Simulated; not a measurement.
**Two runs on Ge4Si**

System: Ge4Si (slab, 5 atoms in the cell).
Method of the first run: DFT PBE, scalar-relativistic, plane waves, PAW, PAW set soft_1, no spin polarisation.

The structure derives from an entry of the Crystallography Open Database. The input holds or restrains some coordinates. Forces given for the steps count only the free coordinates. Text and figures count atoms from 1; the logs count them from 0 in places.

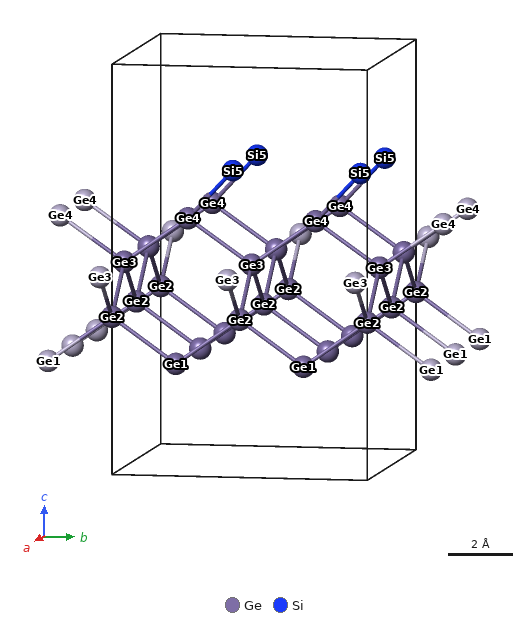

Fig. 1: The structure as given in the input (ball-and-stick view of the 2 × 2 repeat of the cell, with the vacuum cut short, seen slightly off an axis; neighbours outside the cell are drawn fainter; atoms are numbered from 1 in the order of the input). An atom can appear more than once, as a periodic image.

## The input, the first run
```yaml
crystal:
  lattice:
    - [4.0740542171, 0.0, 0.0]
    - [0.0, 4.0740542171, 0.0]
    - [0.0, 0.0, 19.8557569412]
  atoms:
    - { symbol: Ge, position: [0.0, 0.5, 0.2014529092] }
    - { symbol: Ge, position: [0.0, 0.0, 0.2739958843] }
    - { symbol: Ge, position: [0.5, 0.0, 0.3493666172] }
    - { symbol: Ge, position: [0.5, 0.5, 0.4208228861] }
    - { symbol: Si, position: [0.625, 0.875, 0.5015306717] }
basis:
  ecutwfc: 420
kpoints:
  mp_grid: { grid: [7, 7, 1] }
hamiltonian:
  xc: pbe
  pseudopotentials: { kind: paw, paw: { folder: soft_1 } }
scf:
  occupations: { method: gaussian, width: 0.1 }
output:
  forces: true
  eigenvalues: true
relax:
  adjacent_minimum: "off"
  f_tol: 0.025
  max_steps: 16
  constraints: [{ sites: [0, 1, 2, 3] }, { sites: [4], fix: xy }]
efield:
  axis: 3
  dipole_correction: true
  ramp_width: 0.04
```

Command:
```bash
dft run input.yaml --threads 2 --pin off --max-ram 6144MiB --backend cpu --events-out ev --progress --plain --runs-dir out
```

Hardware: 2 threads of Arm Neoverse N1, 24 GiB of memory available, shared host.

## Output, shortened to warnings, some set-up lines, iterations and results (the first run)
```
Basis set: ecut = 420 eV, 6467 PW (Γ), exchange–correlation on 60×60×270 points (8 copies of the dense FFT grid, shifted against one another)
Symmetry: 1 space group operations
k-points: 25 of 49 (time reversal used)
Initial density: superposition of atomic densities (neutral atoms: chi_scale 0, normalization atom)
[...]
SCF iter   1: F=—  HF=-17812.007859 eV  |F-HF|=—  |Δ(HF+E_count)|=         —  Δρ=1.78e-2  dr2=2.18e0  ethr=3.10e-3  p=-0.000 e·Å  D=-1.03e-7 V/Å  ΔV_dip=0.00 eV  …
SCF iter   2: F=—  HF=-17811.758237 eV  |F-HF|=—  |Δ(HF+E_count)|=   2.50e-1  Δρ=7.24e-3  dr2=1.45e0  ethr=3.10e-3  p=0.114 e·Å  D=6.28e-2 V/Å  ΔV_dip=-1.25 eV  …
SCF iter   3: F=—  HF=-17811.644862 eV  |F-HF|=—  |Δ(HF+E_count)|=   1.13e-1  Δρ=1.85e-3  dr2=1.37e-1  ethr=2.41e-3  p=0.030 e·Å  D=1.66e-2 V/Å  ΔV_dip=-0.33 eV  …
SCF iter   4: F=—  HF=-17811.641234 eV  |F-HF|=—  |Δ(HF+E_count)|=   3.63e-3  Δρ=6.83e-4  dr2=7.98e-3  ethr=2.29e-4  p=0.046 e·Å  D=2.55e-2 V/Å  ΔV_dip=-0.51 eV  …
SCF iter   5: F=—  HF=-17811.640205 eV  |F-HF|=—  |Δ(HF+E_count)|=   1.03e-3  Δρ=1.62e-4  dr2=3.12e-4  ethr=1.33e-5  p=0.051 e·Å  D=2.80e-2 V/Å  ΔV_dip=-0.56 eV  …
[... 5 lines ...]
SCF iter   2: F=—  HF=-17811.640335 eV  |F-HF|=—  |Δ(HF+E_count)|=   2.21e-5  Δρ=2.14e-5  dr2=7.89e-6  ethr=6.31e-8  p=0.052 e·Å  D=2.87e-2 V/Å  ΔV_dip=-0.57 eV  …
SCF iter   3: F=—  HF=-17811.640334 eV  |F-HF|=—  |Δ(HF+E_count)|=   5.20e-7  Δρ=6.65e-6  dr2=4.88e-7  ethr=1.32e-8  p=0.052 e·Å  D=2.87e-2 V/Å  ΔV_dip=-0.57 eV  …
SCF iter   4: F=-17811.640334 eV  HF=-17811.640334 eV  |F-HF|=1.19e-8  |Δ(HF+E_count)|=   1.56e-8  Δρ=2.50e-6  dr2=3.05e-8  ethr=1.67e-10  p=0.052 e·Å  D=2.87e-2 V/Å  …
SCF 2 converged in 4 iterations: F = -17811.640334 eV  dr2 = 3.05e-8
relax step   2: F+E_penalty+E_count = -17811.64033401 eV  Δ(F+E_penalty+E_count) = -6.006e-5 eV  max|allowed force component| = 8.511e-3 eV/Å  Δτ_max = 0.0032 Å  (4 SCF …
SCF converged after 4 iterations
Free energy (F): -17811.640334 eV
Harris-Foulkes:  -17811.640334 eV  (|F-HF|=1.19e-8)
Internal energy: -17811.629542 eV  (E = F + TS)
E sigma→0 (E₀):  -17811.634938 eV
Entropy (-TS):   -0.010792 eV (-2.158 meV/atom)
Fermi energy:    -0.399021 eV
Dipole field:    D = 0.028685 V/Å  (p = 0.052243 e·Å, saw-weighted, corrected)
Work function:   Φ+ = 4.3563 eV   Φ− = 4.9258 eV
Levels:          The Fermi level and band energies are counted from a zero that moves with the ramp; work functions are not
--- Per-component energies (eV) ---
  E_band       = -1093.352079
  E_kinetic    = 401.095114
  E_local      = -39179.912624  (includes V_loc(G=0)·N_el)
  E_nonlocal   = 885.151403
  E_hartree    = 19124.307556
  E_xc         = -338.483421
  E_vxc        = -301.109243  (∫ρ·V_xc dr)
  E_paw        = -8553.479596  (= ΣΔE_a)
  E_vpaw       = -1148.125494  (= ΣTr[D̂ρ^β])
  E_aug_tail   = 0.000113  (compensation charges beyond the density's cutoff)
  E_efield     = 0.000749  (sawtooth field / dipole correction)
  E_vefield    = 0.937734  (∫n·V_field dr)
  E_ewald      = 9849.691164
  E_smearing   = -0.010792  (= −TS)
  E_closure    = -0.000000  (closes the sum)
  Σ components = -17811.640334   (vs F -17811.640334, Δ=0.00e0)
--- Forces (eV/Å), atoms counted from 1 ---
  atom   1  Ge     0.00292662     0.01183802    -0.19379437
  atom   2  Ge    -0.05465729     0.00146464     0.19305232
  atom   3  Ge     0.09518206     0.31419472    -0.44683908
  atom   4  Ge    -0.17117351    -0.99014636     0.43908587
  atom   5  Si     0.12771513     0.66264133     0.00851137
  max |Σ_I F_I| component: 1.61e-5 eV/Å
--- Relaxed structure (2 steps of the walk, 2 accepted, 0 SCFs on fresh bases) ---
  F+E_penalty+E_count = -17811.64033401 eV   max|allowed force component| = 8.511e-3 eV/Å
  atoms:
    - { symbol: Ge, position: [0.0, 0.5, 0.20145290920000003] }
    - { symbol: Ge, position: [0.0, 0.0, 0.2739958843] }
    - { symbol: Ge, position: [0.5, 0.0, 0.34936661720000006] }
    - { symbol: Ge, position: [0.5, 0.5, 0.42082288610000007] }
    - { symbol: Si, position: [0.625, 0.875, 0.5016936166452967] }
```

The input of the second run differs as follows (lines with − go, lines with + come):
```diff
-basis:
-  ecutwfc: 420
+magnetization:
+  spin_polarized: true
```

Predict how the results change.

The energy is the same within 0.01 meV per atom. With spin allowed, the absolute moment of the cell comes to 0.00 μB. No starting moments were typed, and other magnetic orders weren't tried. The SCF takes 15 iterations over all geometry steps against 11. On the same kind of shared host the second run took about 1.5 times as long.

## Output, shortened to warnings, some set-up lines, iterations and results (the second run)
```
Basis set: ecut = 420 eV, 6467 PW (Γ), exchange–correlation on 60×60×270 points (8 copies of the dense FFT grid, shifted against one another)
Symmetry: 1 space group operations
k-points: 25 of 49 (time reversal used)
Initial density: superposition of atomic densities (neutral atoms: chi_scale 0, normalization atom)
[...]
SCF iter   1: F=—  HF=-17812.007843 eV  |F-HF|=—  |Δ(HF+E_count)|=         —  Δρ=8.88e-3 (↑8.88e-3 ↓8.88e-3)  dr2=2.18e0  dr2_m=0.00e0  M=0.000 μB ∫|m|=0.000 μB  β_m=0.30  …
SCF iter   2: F=—  HF=-17811.892636 eV  |F-HF|=—  |Δ(HF+E_count)|=   1.15e-1  Δρ=6.78e-3 (↑6.78e-3 ↓6.78e-3)  dr2=3.81e0  dr2_m=0.00e0  M=0.000 μB ∫|m|=0.000 μB  β_m=0.29  …
SCF iter   3: F=—  HF=-17808.644975 eV  |F-HF|=—  |Δ(HF+E_count)|=    3.25e0  Δρ=1.38e-2 (↑1.38e-2 ↓1.26e-2)  dr2=4.45e0  dr2_m=4.44e-1  M=4.246 μB ∫|m|=4.252 μB  …
SCF iter   4: F=—  HF=-17811.138170 eV  |F-HF|=—  |Δ(HF+E_count)|=         —  Δρ=1.01e-2 (↑8.52e-3 ↓1.01e-2)  dr2=1.21e0  dr2_m=1.87e-1  M=1.424 μB ∫|m|=1.449 μB  β_m=0.29  …
SCF iter   5: F=—  HF=-17811.267555 eV  |F-HF|=—  |Δ(HF+E_count)|=   1.29e-1  Δρ=7.76e-3 (↑6.63e-3 ↓7.76e-3)  dr2=4.05e-1  dr2_m=1.20e-1  M=1.196 μB ∫|m|=1.221 μB  β_m=0.64  …
[... 9 lines ...]
SCF iter   2: F=—  HF=-17811.640335 eV  |F-HF|=—  |Δ(HF+E_count)|=   2.60e-6  Δρ=1.68e-5 (↑1.68e-5 ↓1.68e-5)  dr2=1.25e-5  dr2_m=0.00e0  M=0.000 μB ∫|m|=0.000 μB  β_m=0.51  …
SCF iter   3: F=—  HF=-17811.640334 eV  |F-HF|=—  |Δ(HF+E_count)|=   7.59e-7  Δρ=4.11e-6 (↑4.11e-6 ↓4.11e-6)  dr2=2.65e-7  dr2_m=0.00e0  M=0.000 μB ∫|m|=0.000 μB  β_m=0.65  …
SCF iter   4: F=-17811.640334 eV  HF=-17811.640334 eV  |F-HF|=2.16e-8  |Δ(HF+E_count)|=   2.37e-7  Δρ=1.28e-6 (↑1.28e-6 ↓1.28e-6)  dr2=3.04e-8  dr2_m=0.00e0  M=0.000 μB …
SCF 2 converged in 4 iterations: F = -17811.640334 eV  dr2 = 3.04e-8
relax step   2: F+E_penalty+E_count = -17811.64033414 eV  Δ(F+E_penalty+E_count) = -6.139e-5 eV  max|allowed force component| = 8.368e-3 eV/Å  Δτ_max = 0.0032 Å  (4 SCF …
SCF converged after 4 iterations
Magnetization: 0.0000 μB (30.0000 up, 30.0000 down)
Absolute magnetization: 0.0000 μB (∫|ρ↑−ρ↓|)
Spin contamination: 0.0000 ħ² per cell (⟨S²⟩ above its minimum at these occupations)
Per-site moments (μB) at R_I (Å): [(0.0, 1.0291208828054643), (0.0, 1.0291208828054643), (0.0, 1.0240078689026757), (0.0, 0.9380999988477045), (0.0, 0.9380999988477045)]
Free energy (F): -17811.640334 eV
Harris-Foulkes:  -17811.640334 eV  (|F-HF|=2.16e-8)
Internal energy: -17811.629542 eV  (E = F + TS)
E sigma→0 (E₀):  -17811.634938 eV
Entropy (-TS):   -0.010792 eV (-2.158 meV/atom)
Fermi energy:    -0.398983 eV
Dipole field:    D = 0.028643 V/Å  (p = 0.052167 e·Å, saw-weighted, corrected)
Work function:   Φ+ = 4.3567 eV   Φ− = 4.9255 eV
Levels:          The Fermi level and band energies are counted from a zero that moves with the ramp; work functions are not
--- Per-component energies (eV) ---
  E_band       = -1093.352203
  E_kinetic    = 401.094651
  E_local      = -39179.882334  (includes V_loc(G=0)·N_el)
  E_nonlocal   = 885.150188
  E_hartree    = 19124.288128
  E_xc         = -338.483207
  E_vxc        = -301.108963  (∫ρ·V_xc dr)
  E_paw        = -8553.478151  (= ΣΔE_a)
  E_vpaw       = -1148.126415  (= ΣTr[D̂ρ^β])
  E_aug_tail   = 0.000113  (compensation charges beyond the density's cutoff)
  E_efield     = 0.000747  (sawtooth field / dipole correction)
  E_vefield    = 0.936369  (∫n·V_field dr)
  E_ewald      = 9849.680322
  E_smearing   = -0.010792  (= −TS)
  E_closure    = -0.000000  (closes the sum)
  Σ components = -17811.640334   (vs F -17811.640334, Δ=0.00e0)
--- Forces (eV/Å), atoms counted from 1 ---
  atom   1  Ge     0.00291583     0.01183972    -0.19377383
  atom   2  Ge    -0.05465840     0.00146538     0.19301019
  atom   3  Ge     0.09518679     0.31418031    -0.44681214
  atom   4  Ge    -0.17113056    -0.99002716     0.43918649
  atom   5  Si     0.12767166     0.66254314     0.00836842
  max |Σ_I F_I| component: 2.09e-5 eV/Å
--- Relaxed structure (2 steps of the walk, 2 accepted, 0 SCFs on fresh bases) ---
  F+E_penalty+E_count = -17811.64033414 eV   max|allowed force component| = 8.368e-3 eV/Å
  atoms:
    - { symbol: Ge, position: [0.0, 0.5, 0.20145290920000003] }
    - { symbol: Ge, position: [0.0, 0.0, 0.2739958843] }
    - { symbol: Ge, position: [0.5, 0.0, 0.34936661720000006] }
    - { symbol: Ge, position: [0.5, 0.5, 0.42082288610000007] }
    - { symbol: Si, position: [0.625, 0.875, 0.50169434741981] }
```

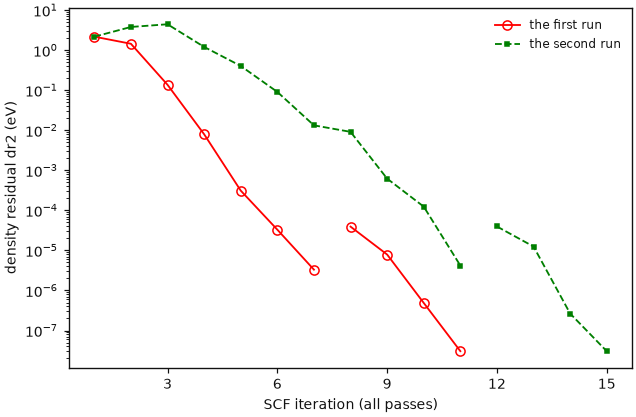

Fig. 2: Convergence of the two runs: density residual dr2 against the SCF iteration. A break in a curve parts two SCF passes. The first run takes 11 iterations in all, and the second run takes 15.

## The two runs side by side

```tsv
quantity	the first run	the second run
outcome	converged	converged
free energy per atom (eV)	−3562.3281	−3562.3281
energy per atom, smearing taken to zero (eV)	−3562.3270	−3562.3270
gap on the mesh (eV)	0.00	0.00
work function (eV)	4.36	–
largest force (eV/Å)	1.097	1.097
SCF iterations	11	15
irreducible k-points	25	25
net moment of the cell (μB)	–	0.00
absolute moment of the cell (μB)	–	0.00
wall time (shared host)	44 s	65 s
```

For the second run: Warnings: spin is on but no starting moments are given.
